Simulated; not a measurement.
# ZnO: single-point calculation

The run: single-point calculation of ZnO (P6₃mc, 12 atoms in the cell). Method and program: DFT PBE, scalar-relativistic, plane waves, PAW, no spin polarisation.

The structure derives from a Materials Project entry. It belongs to a series of runs on one base structure; here: band edges sought over the zone.

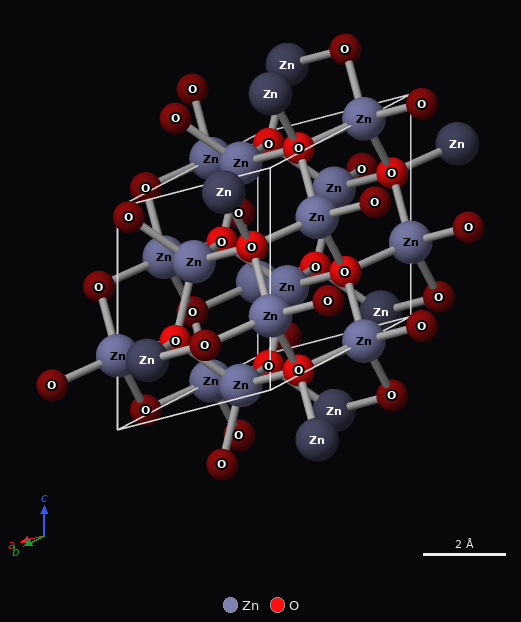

*The structure (ball-and-stick view of the cell of the calculation, seen at an oblique angle; neighbours outside the cell are drawn fainter). An atom can appear more than once, as a periodic image.*

Near neighbours in the periodic cell (some may lie outside the picture): Zn has 4 O at 2.00 to 2.01 Å; O has 4 Zn at 2.00 to 2.01 Å.

Input:
```yaml
crystal:
  lattice:
    - [0.0, 0.0, -5.2932331827]
    - [-4.9190861857, -2.8400357334, 0.0]
    - [1.0e-10, 5.6800714669, 0.0]
  atoms:
    - { symbol: Zn, position: [0.4993955878, 0.3333333333, 0.3333333333] }
    - { symbol: Zn, position: [0.4993955878, 0.6666666667, 0.0] }
    - { symbol: Zn, position: [0.4993955878, 1.0, 0.6666666667] }
    - { symbol: Zn, position: [0.9993955878, 0.6666666667, 0.6666666667] }
    - { symbol: Zn, position: [0.9993955878, 0.0, 0.3333333333] }
    - { symbol: Zn, position: [0.9993955878, 0.3333333333, 0.0] }
    - { symbol: O, position: [0.1202944122, 0.3333333333, 0.3333333333] }
    - { symbol: O, position: [0.1202944122, 0.6666666667, 0.0] }
    - { symbol: O, position: [0.1202944122, 1.0, 0.6666666667] }
    - { symbol: O, position: [0.6202944122, 0.6666666667, 0.6666666667] }
    - { symbol: O, position: [0.6202944122, 0.0, 0.3333333333] }
    - { symbol: O, position: [0.6202944122, 0.3333333333, 0.0] }
basis:
  ecutwfc: 420
kpoints:
  mp_grid: { grid: [6, 6, 6] }
  band_path: { path: [VBM, CBM], npoints: 2 }
hamiltonian:
  xc: pbe
scf:
  occupations: { method: gaussian, width: 0.02 }
output:
  forces: true
  stress: true
  eigenvalues: true
checkpoint:
  read: start.run
  write: ck
  compress: false
  write_wavefunctions: false
  write_every: 100000
```

Hardware: 2 threads of AMD EPYC (Zen 3), 32 GiB of memory available, shared host.

Run as:
```bash
dft run input.yaml --threads 2 --pin off --max-ram 5120MiB --backend cpu --events-out ev --progress --plain --runs-dir out
```

Output:
```
Engine: dft, x86_64-unknown-linux-gnu
Pseudopotentials: kind: paw
Pseudopotential: Zn, paw, valence charge 12, recommended cutoff 420 eV (normal), Zn.paw
Pseudopotential: O, paw, valence charge 6, recommended cutoff 420 eV (normal), O.paw
Functional definition: PBE
  parameter kappa = 0.804
  parameter beta = 0.06672455060314922
  exchange = pbe_x(kappa = kappa, mu = beta*pi^2/3)
  correlation = pbe_c(beta = beta)
Crystal: 12 atoms, lattice volume = 147.897 Å³
Basis set: ecut = 420 eV, 2885 PW (Γ), exchange–correlation on 72×80×80 points (8 copies of the dense FFT grid, shifted against one another)
Bands: 66, of which v1, the nominal top of the filled ones, is band 54 counted from 1 (53 counted from 0)
Symmetry: 36 space group operations
Space group: P63mc (ITA 186), of the structure as read, at distance tolerance 5.3e-5 Å
k-points: 28 of 216 (time reversal used)
Non-local potential: Zn, projectors of the file, l = 0: 2, l = 1: 2, l = 2: 3, l = 3: 1
Non-local potential: O, projectors of the file, l = 0: 2, l = 1: 2, l = 2: 1
PAW form: soft (Blöchl's): semilocal exchange-correlation on the pseudo side does not see the compensation charge
PAW one-centre angular grid: Zn, 590 points (default); XC on 64 Gauss nodes
PAW one-centre angular grid: O, 110 points (default); XC on 64 Gauss nodes
Initial density: read from a saved state, or passed on in memory by an earlier SCF of this step, an earlier step, the calling program or the single point that the run made first
Initial wavefunctions: pseudopotential atomic-orbital guess
Functional: x = pbe(κ = 0.804, μ = 0.2195149727645171), c = pbe(β = 0.06672455060314922)
iter 1 solved again at ethr=9.35e-8 eV; its pass at ethr=3.10e-3 eV (dr2=1.01e-4 eV) is discarded
SCF iter   1: F=—  HF=-23321.078989 eV  |F-HF|=—  |Δ(HF+E_count)|=         —  Δρ=6.14e-7  dr2=4.28e-10  ethr=9.35e-8  ⟨swp⟩=3.1  Hψ=11999  notcnv=0
eigensolver tolerance schedule: the retry pair's looser diagonalisation over-reported the residual by 236073.23 of it (diagonalisation noise at an unbounded share of the residual, at the tolerance the schedule requests for it); recorded, not acted on — ethr = c·dr2/N_el stays at c = 1.0e-1
preconditioner: auto → Resta (q_TF=auto, 2.589 Å⁻¹)  ε∞=7.5  [insulator: Δε(μ)=0.744 eV  Ē_g=12.419 eV  σ=0.020 eV  W_gap=1.00  n_scr=46 (ndim 8)  ℏωp=31.7 eV  f_vac=0.041  D(μ)=0.00/eV (n_scr^D=0)  ε∞_Penn≈7.5]
SCF iter   2: F=—  HF=-23321.078998 eV  |F-HF|=—  |Δ(HF+E_count)|=   9.53e-6  Δρ=2.64e-7  dr2=8.95e-11  ethr=1.00e-12  ⟨swp⟩=6.6  Hψ=7582  notcnv=0
SCF iter   3: F=-23321.078998 eV  HF=-23321.078998 eV  |F-HF|=7.28e-11  |Δ(HF+E_count)|=  1.46e-11  Δρ=1.91e-7  dr2=4.31e-11  ethr=1.00e-12  ⟨swp⟩=1.2  Hψ=3913  notcnv=0
SCF 1 converged in 3 iterations: F = -23321.078998 eV  dr2 = 4.31e-11
  greatest PAW one-centre occupation: 0.987 electrons in one spin orbital (limit 2), on the Zn atom at site 2 (counted from 0), in its partial waves of l = 2
NSCF: frozen V_eff on 28 k-points
NSCF: frozen V_eff on 28 k-points
NSCF: frozen V_eff on 28 k-points
NSCF: frozen V_eff on 4 k-points
NSCF: frozen V_eff on 3 k-points
NSCF: frozen V_eff on 3 k-points
NSCF: frozen V_eff on 3 k-points
NSCF: frozen V_eff on 3 k-points
NSCF: frozen V_eff on 3 k-points
NSCF: frozen V_eff on 3 k-points
SCF converged after 3 iterations
Free energy (F): -23321.078998 eV
Harris-Foulkes:  -23321.078998 eV  (|F-HF|=7.28e-11)
Internal energy: -23321.078998 eV  (E = F + TS)
E sigma→0 (E₀):  -23321.078998 eV
Fermi energy:    7.081777 eV
--- Per-component energies (eV) ---
  E_band       = 152.801385
  E_kinetic    = 1830.134517
  E_local      = -12167.758302  (includes V_loc(G=0)·N_el)
  E_nonlocal   = 4005.759386
  E_hartree    = 4995.703744
  E_xc         = -1257.908940
  E_vxc        = -866.897533  (∫ρ·V_xc dr)
  E_paw        = -11942.047018  (= ΣΔE_a)
  E_vpaw       = -2639.856480  (= ΣTr[D̂ρ^β])
  E_aug_tail   = 0.012480  (compensation charges beyond the density's cutoff)
  E_ewald      = -8784.974866
  E_smearing   = -0.000000  (= −TS)
  E_closure    = -0.000000  (closes the sum)
  Σ components = -23321.078998   (vs F -23321.078998, Δ=0.00e0)
--- Forces (eV/Å), atoms counted from 1 ---
  atom   1  Zn    -0.00000000    -0.00000000     0.00030181
  atom   2  Zn    -0.00000000    -0.00000000     0.00030181
  atom   3  Zn    -0.00000000    -0.00000000     0.00030181
  atom   4  Zn     0.00000000     0.00000000     0.00030181
  atom   5  Zn     0.00000000     0.00000000     0.00030181
  atom   6  Zn     0.00000000     0.00000000     0.00030181
  atom   7  O      0.00000000    -0.00000000    -0.00030210
  atom   8  O      0.00000000    -0.00000000    -0.00030210
  atom   9  O      0.00000000    -0.00000000    -0.00030210
  atom  10  O     -0.00000000     0.00000000    -0.00030210
  atom  11  O     -0.00000000     0.00000000    -0.00030210
  atom  12  O     -0.00000000     0.00000000    -0.00030210
  max |Σ_I F_I| component: 1.72e-6 eV/Å
--- Stress (GPa, compression-positive) ---
        0.017822       0.000000      -0.000000
       -0.000000       0.017822       0.000000
       -0.000000       0.000000       0.021249
  P = ⅓ Tr σ = 0.0190 GPa (0.190 kbar)
--- Band table (eV; the first three rows and the last of 28) ---
  k-point 0: bands = ["-11.0934", "-10.4242", "-10.3021", "-10.3021", "-10.3021", "-10.3021", "1.1348", "1.1348", "1.1640", "1.1640", "1.2035", "1.3426", "1.3457", "1.3457", "1.5187", "1.5187", "1.5187", "1.5187", "1.8829", "1.8829", "2.1031", "2.1031", "2.1031", "2.1031", "2.1788", "2.1788", "2.2384", "2.2384", "2.2962", "2.2962", "2.3585", "2.3585", "2.3585", "2.3585", "2.4304", "2.4304", "2.6973", "3.0890", "3.0890", "3.2378", "3.2378", "3.2378", "3.2378", "4.8724", "4.8724", "4.8724", "4.8724", "5.0624", "5.0624", "5.9593", "5.9593", "6.6302", "6.7095", "6.7095", "7.4537", "11.8240", "14.2104", "14.2104", "14.2104", "14.2104", "14.3832", "14.3832", "14.7862", "14.7946", "14.7946", "17.3046"]
  k-point 1: bands = ["-11.0458", "-10.4029", "-10.3955", "-10.3722", "-10.2608", "-10.2531", "1.1152", "1.1170", "1.1370", "1.1873", "1.2348", "1.3374", "1.3850", "1.3859", "1.4121", "1.4158", "1.5863", "1.6209", "1.6292", "1.6628", "1.9270", "1.9501", "1.9984", "2.1232", "2.1443", "2.2196", "2.2252", "2.2273", "2.2352", "2.2937", "2.4344", "2.4740", "2.4781", "2.4899", "2.5050", "2.5815", "2.6864", "2.9783", "3.0951", "3.3601", "3.3696", "3.4088", "3.6254", "4.3702", "4.5228", "5.1049", "5.2729", "5.3095", "5.3703", "5.6469", "5.8108", "6.1406", "6.5730", "6.6422", "8.1567", "12.1988", "13.1132", "13.4073", "14.3075", "14.3366", "14.3582", "14.7901", "14.8808", "14.9566", "15.0093", "17.1929"]
  k-point 2: bands = ["-10.9147", "-10.5461", "-10.4317", "-10.3484", "-10.2502", "-10.2476", "1.0303", "1.0339", "1.1390", "1.1557", "1.2127", "1.2975", "1.3279", "1.3470", "1.3889", "1.4552", "1.5045", "1.5504", "1.6156", "1.7380", "1.8172", "1.8433", "1.9433", "1.9593", "2.1245", "2.1765", "2.2337", "2.2627", "2.2755", "2.3553", "2.4424", "2.4752", "2.4971", "2.5367", "2.6088", "2.6598", "2.7140", "2.9346", "3.0418", "3.3221", "3.8539", "3.9061", "3.9979", "4.3303", "4.4282", "4.9564", "5.1799", "5.3734", "5.6439", "5.6663", "5.7328", "5.7451", "6.3987", "6.4282", "9.2358", "11.7743", "12.6675", "13.0744", "13.8398", "14.2730", "14.2877", "14.8076", "15.0255", "15.1962", "15.3435", "17.1376"]
  k-point 27: bands = ["-10.4542", "-10.4542", "-10.4542", "-10.4542", "-10.4542", "-10.4542", "0.8389", "0.8389", "0.8389", "0.8389", "0.8389", "0.8389", "1.5257", "1.5257", "1.5257", "1.5257", "1.5257", "1.5257", "1.5328", "1.5328", "1.5328", "1.5328", "1.5328", "1.5328", "2.3773", "2.3773", "2.3773", "2.3773", "2.3773", "2.3773", "2.3933", "2.3933", "2.3933", "2.3933", "2.3933", "2.3933", "3.6973", "3.6973", "3.6973", "3.6973", "3.6973", "3.6973", "5.3710", "5.3710", "5.3710", "5.3710", "5.3710", "5.3710", "5.5613", "5.5613", "5.5613", "5.5613", "5.5613", "5.5613", "11.9030", "11.9030", "11.9030", "11.9030", "11.9030", "11.9030", "15.4830", "15.4830", "15.4830", "15.4830", "15.4830", "15.4830"]
```

Results in brief:

| quantity | value |
| --- | --- |
| outcome | converged |
| space group (tolerance 0.01 Å) | P6₃mc (186) |
| electrons treated | 108 |
| free energy | −23321.0790 eV |
| Fermi energy | 7.082 eV |
| gap on the k-point mesh | 0.74 eV |
| gap on the band path | 0.74 eV |
| pressure | 0.02 GPa |
| largest force (length of the vector) | under 0.001 eV/Å |
| wall time | 34 s (CPU time 68 s) |
| peak memory | 0.56 GiB |
